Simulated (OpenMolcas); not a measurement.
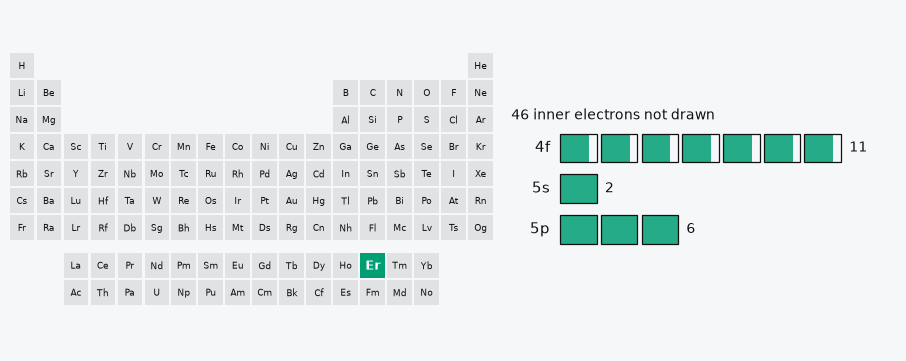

*Left, the place of erbium in the periodic table; right, the outer shells of the leading configuration of the lowest level: a box for each of the 2l + 1 orbitals, shaded by the share of the shell that is filled, with the electron count at the right.*

## Multiconfigurational calculation: Er³⁺ (part 1 of 2)

System: Er³⁺, among 6 point charges of −1 e at 2.63 Å, octahedron (Oh), whose field is part of the energies.
Method: state-averaged CASSCF, active space 11 electrons in the shell 4f, basis ANO-RCC-VTZP, DKH2 scalar Hamiltonian, spin-orbit coupling by RASSI with atomic mean-field integrals (OpenMolcas).

### The input
```
&GATEWAY
Coord
1

Er 0.0 0.0 0.0
Basis=ANO-RCC-VTZP
Group=XYZ
NoMove
AngMom=0.0 0.0 0.0
AMFI
XField
3 Angstrom 0
2.630000 0.000000 0.000000 -1.000000
0.000000 2.630000 0.000000 -1.000000
0.000000 0.000000 2.630000 -1.000000
&SEWARD
&RASSCF
FileOrb=start.orb
Symmetry=2
Spin=4
nActEl=11 0 0
Inactive=15 12
Ras2=0 7
CIRoot=35 35 1
SDav=35
CIMx=300
Iter=120 100
PrWF=0.3
OrbListing=Nothing
MaxOrb=0
>>> COPY $Project.JobIph JOB001
&RASSCF
FileOrb=start.orb
Symmetry=2
Spin=2
nActEl=11 0 0
Inactive=15 12
Ras2=0 7
CIRoot=112 112 1
SDav=112
CIMx=300
Iter=120 100
PrWF=0.3
OrbListing=Nothing
MaxOrb=0
CIOnly
>>> COPY $Project.JobIph JOB002
&RASSI
NrOfJobIphs=2 30 56
1 2 3 4 5 6 7 8 9 10 11 12 13 14 15 16 17 18 19 20 21 22 23 24 25 26 27
28 29 30
1 2 3 4 5 6 7 8 9 10 11 12 13 14 15 16 17 18 19 20 21 22 23 24 25 26 27
28 29 30 31 32 33 34 35 36 37 38 39 40 41 42 43 44 45 46 47 48 49 50 51
52 53 54 55 56
IphNames
JOB001
JOB002
EJob
SpinOrbit
DIPRint=1.0
SOCoupling=1000.0
Subsets=2
Property=9
'ANGMOM' 1 'ANGMOM' 2 'ANGMOM' 3 'MLTPL  1' 1 'MLTPL  1' 2 'MLTPL  1' 3
'AMFI' 1 'AMFI' 2 'AMFI' 3
SOProperty=3
'ANGMOM' 1 'ANGMOM' 2 'ANGMOM' 3
```

The file start.orb holds starting orbitals from an earlier step. A driver script formed the levels outside the program, from RASSI's spin-orbit matrix and the active-space energies, averaged over the components of each term or state.

Command:
```bash
OMP_NUM_THREADS=1 MOLCAS_MEM=2252 MOLCAS_PROJECT=a pymolcas a.inp > a.log  # once for each step of the input, in one work folder
```

### Output (extracts)
```
--- SEWARD ---
Basis set label: ER.ANO-RCC...8S7P5D3F2G1H.

      Electronic valence basis set:
      ------------------
      Associated Effective Charge  68.000000 au
      Associated Actual Charge     68.000000 au
      Nuclear Model: Point charge

      Shell  nPrim  nBasis  Cartesian Spherical Contaminant
         s      25       8        X
         p      22       7        X
         d      15       5                 X
         f      11       3                 X
         g       4       2                 X
         h       2       1                 X
                  Relativistic Douglas-Kroll-Hess integrals:
                    - DKH order of Hamiltonian: 2
                    - DKH order of Properties : 0
                  Atomic mean-field integrals
--- RASSCF ---
Wave function specifications:
      -----------------------------

      Number of closed shell electrons          54
      Number of electrons in active shells      11
      Max number of holes in RAS1 space          0
      Max nr of electrons in RAS3 space          0
      Number of inactive orbitals               27
      Number of active orbitals                  7
      Number of secondary orbitals              70
      Spin quantum number                      1.5
      State symmetry                             2
Orbital specifications:
      -----------------------

      Symmetry species                           1   2
                                                ag  au
      Frozen orbitals                            0   0
      Inactive orbitals                         15  12
      Active orbitals                            0   7
      RAS1 orbitals                              0   0
      RAS2 orbitals                              0   7
      RAS3 orbitals                              0   0
      Secondary orbitals                        36  34
      Deleted orbitals                           0   0
      Number of basis functions                 51  53
      Number of CSFs                            35
      Number of root(s) required                35
      Iter CI   SX   CI       RASSCF       Energy    max ROT     max BLB   max BLB  Level Ln srch  Step   QN
          iter iter root      energy       change     param      element    value   shift minimum  type update
 Nr of preliminary CI iterations:   1
      Total energies have been shifted. Add               -13000.00 au
        1   1   11    0   -76.33368101    0.00E+00  -7.33E-02   16  32 2  3.67E-01*  0.00   0.00    SX    NO
        2   1   14    0   -76.36527299   -3.16E-02*  7.52E-02   14  30 2 -3.69E-01*  0.00   0.00    SX    NO
        3   1   11    0   -76.32441909    4.09E-02*  7.81E-02   14  30 2  4.44E-01*  0.00   0.00    SX    NO
        4   1   14    0   -76.31759564    6.82E-03*  8.33E-02   14  30 2 -4.26E-01*  0.00   0.00    SX    NO
        5   1   11    0   -76.27746839    4.01E-02*  4.44E-02   14  30 2  5.03E-01*  0.00   0.48    SX   YES
        6   1   11    0   -76.49720012   -2.20E-01*  2.98E-03   14  37 2  2.93E-02*  0.00   0.96    QN   YES
        7   1    9    0   -76.49809585   -8.96E-04*  8.28E-04   14  30 2  3.16E-03*  0.00   1.04    QN   YES
        8   1    8    0   -76.49811983   -2.40E-05* -1.15E-04   15  18 1 -7.21E-04*  0.00   0.97    QN   YES
        9   1    7    0   -76.49812056   -7.33E-07* -1.47E-05   12  25 2 -1.15E-04*  0.00   0.91    QN   YES
       10   1    4    0   -76.49812058   -1.31E-08* -8.85E-07    9  18 1  6.36E-06   0.00   1.02    QN   YES
       11   1    2    0   -76.49812058   -5.46E-12   7.12E-08   15  16 1 -3.80E-07   0.00   0.43    QN   YES
      Convergence after 11 iterations
       12   1    2    0   -76.49812058   -5.09E-11   7.12E-08   14  37 2  6.36E-08   0.00   0.43    QN   YES
      Natural orbitals and occupation numbers for root  1
      sym 2:   1.566377   1.794059   1.502271   1.502271   1.502271   1.566377   1.566377
      Natural orbitals and occupation numbers for root  2
      sym 2:   1.216550   1.968963   1.312532   1.571063   1.699301   1.437995   1.793597
      Natural orbitals and occupation numbers for root  3
      sym 2:   1.909686   1.412985   1.554646   1.817172   1.194247   1.499991   1.611272
::    RASSCF root number  1 Total energy: -13076.58172091
::    RASSCF root number  2 Total energy: -13076.58167162
::    RASSCF root number  3 Total energy: -13076.58167162
::    RASSCF root number  4 Total energy: -13076.58167162
::    RASSCF root number  5 Total energy: -13076.58162975
::    RASSCF root number  6 Total energy: -13076.58162975
::    RASSCF root number  7 Total energy: -13076.58162975
::    RASSCF root number  8 Total energy: -13076.58134275
::    RASSCF root number  9 Total energy: -13076.58133348
::    RASSCF root number 10 Total energy: -13076.58133348
::    RASSCF root number 11 Total energy: -13076.58133348
::    RASSCF root number 12 Total energy: -13076.58132946
::    RASSCF root number 13 Total energy: -13076.58132946
::    RASSCF root number 14 Total energy: -13076.49845565
::    RASSCF root number 15 Total energy: -13076.49819250
::    RASSCF root number 16 Total energy: -13076.49819250
::    RASSCF root number 17 Total energy: -13076.49819250
::    RASSCF root number 18 Total energy: -13076.49812610
::    RASSCF root number 19 Total energy: -13076.49793716
::    RASSCF root number 20 Total energy: -13076.49793716
::    RASSCF root number 21 Total energy: -13076.49793716
::    RASSCF root number 22 Total energy: -13076.45091645
::    RASSCF root number 23 Total energy: -13076.45067971
::    RASSCF root number 24 Total energy: -13076.45067971
::    RASSCF root number 25 Total energy: -13076.45067971
::    RASSCF root number 26 Total energy: -13076.45050724
::    RASSCF root number 27 Total energy: -13076.45050724
::    RASSCF root number 28 Total energy: -13076.45008228
::    RASSCF root number 29 Total energy: -13076.45008228
::    RASSCF root number 30 Total energy: -13076.45008228
--- RASSCF ---
Wave function specifications:
      -----------------------------

      Number of closed shell electrons          54
      Number of electrons in active shells      11
      Max number of holes in RAS1 space          0
      Max nr of electrons in RAS3 space          0
      Number of inactive orbitals               27
      Number of active orbitals                  7
      Number of secondary orbitals              70
      Spin quantum number                      0.5
      State symmetry                             2
Orbital specifications:
      -----------------------

      Symmetry species                           1   2
                                                ag  au
      Frozen orbitals                            0   0
      Inactive orbitals                         15  12
      Active orbitals                            0   7
      RAS1 orbitals                              0   0
      RAS2 orbitals                              0   7
      RAS3 orbitals                              0   0
      Secondary orbitals                        36  34
      Deleted orbitals                           0   0
      Number of basis functions                 51  53
      Number of CSFs                           112
      Number of root(s) required               112
      Iter CI   SX   CI       RASSCF       Energy    max ROT     max BLB   max BLB  Level Ln srch  Step   QN
          iter iter root      energy       change     param      element    value   shift minimum  type update
 Nr of preliminary CI iterations:   1
        1   1    0    0-13076.37208685    0.00E+00   0.00E+00   18  34 2 -1.09E-02*  0.00   0.00    SX    NO
      Natural orbitals and occupation numbers for root  1
      sym 2:   1.564093   1.532694   1.605188   1.560240   1.605840   1.573034   1.558912
      Natural orbitals and occupation numbers for root  2
      sym 2:   1.562587   1.571997   1.560217   1.533568   1.559680   1.605850   1.606101
      Natural orbitals and occupation numbers for root  3
      sym 2:   1.604938   1.531984   1.565237   1.558757   1.559920   1.605285   1.573879
::    RASSCF root number  1 Total energy: -13076.49950822
::    RASSCF root number  2 Total energy: -13076.49950822
::    RASSCF root number  3 Total energy: -13076.49950822
::    RASSCF root number  4 Total energy: -13076.49948784
::    RASSCF root number  5 Total energy: -13076.49948784
::    RASSCF root number  6 Total energy: -13076.49948784
::    RASSCF root number  7 Total energy: -13076.49945510
::    RASSCF root number  8 Total energy: -13076.49945510
::    RASSCF root number  9 Total energy: -13076.49944663
::    RASSCF root number 10 Total energy: -13076.49944663
::    RASSCF root number 11 Total energy: -13076.49944663
::    RASSCF root number 12 Total energy: -13076.47236581
::    RASSCF root number 13 Total energy: -13076.47232910
::    RASSCF root number 14 Total energy: -13076.47232910
::    RASSCF root number 15 Total energy: -13076.47232910
::    RASSCF root number 16 Total energy: -13076.47230526
::    RASSCF root number 17 Total energy: -13076.47230526
::    RASSCF root number 18 Total energy: -13076.47221290
::    RASSCF root number 19 Total energy: -13076.47221290
::    RASSCF root number 20 Total energy: -13076.47221290
::    RASSCF root number 21 Total energy: -13076.45795580
::    RASSCF root number 22 Total energy: -13076.45795580
::    RASSCF root number 23 Total energy: -13076.45795580
::    RASSCF root number 24 Total energy: -13076.45788132
::    RASSCF root number 25 Total energy: -13076.45788132
::    RASSCF root number 26 Total energy: -13076.45783693
::    RASSCF root number 27 Total energy: -13076.45783693
::    RASSCF root number 28 Total energy: -13076.45783693
::    RASSCF root number 29 Total energy: -13076.45775947
::    RASSCF root number 30 Total energy: -13076.45751750
```

(Continued in part 2.) Outcome of the run: converged.

Time and hardware: the OpenMolcas run behind this took 24 s on one thread (processor not recorded).
